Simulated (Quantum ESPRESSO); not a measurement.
# X-ray absorption near the K edge of Zn

Zinc (Zn) (space group P6₃/mmc, No. 194), with a = 2.670 Å and c = 4.966 Å. The nearest neighbours of the Zn atom in question are 12 Zn at 2.67 to 2.92 Å. The Zn K edge was computed with LDA in Quantum ESPRESSO's XSpectra, from dipole transitions into the empty bands. One of the 16 atoms of the repeated cell carries a core hole, and the excited electron sits in the lowest empty state. Each line is drawn as a Lorentzian of 0.83 eV half width that widens to 1.75 eV at 25 eV.

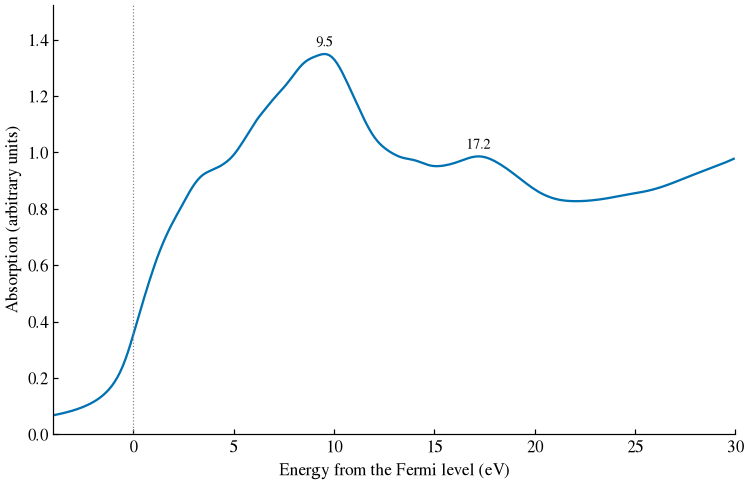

**At what energy does the absorption peak in the range shown?** 9.5 eV above the Fermi level.

**Which states does this edge probe?** The dipole rule lets the 1s electron go into empty p states of the Zn atom alone.

**At what energy does the curve first reach half of its greatest height?** At about 1.5 eV.

The holes repeat every 6.8 Å, close enough that they may still act on each other.

Measured cost of the runs behind these results (LDA, Zn, cutoff 62 Ry), all on 8 MPI ranks of Arm Neoverse V1, shared host:

| program | run | atoms | k-mesh | core hole | wall time |
| --- | --- | --- | --- | --- | --- |
| Quantum ESPRESSO's pw.x | SCF | 2 | 11×11×6 | – | 4.4 s |
| Quantum ESPRESSO's pw.x | SCF | 16 | 5×5×5 | XCH | 4.9 min |
| Quantum ESPRESSO's xspectra.x | absorption spectrum | 16 | 5×5×5 | XCH | 14 min |

Each time is that of one step. Some steps read the files of earlier runs, which need not all be listed here.

[This study's Quantum ESPRESSO runs used version 7.5.]
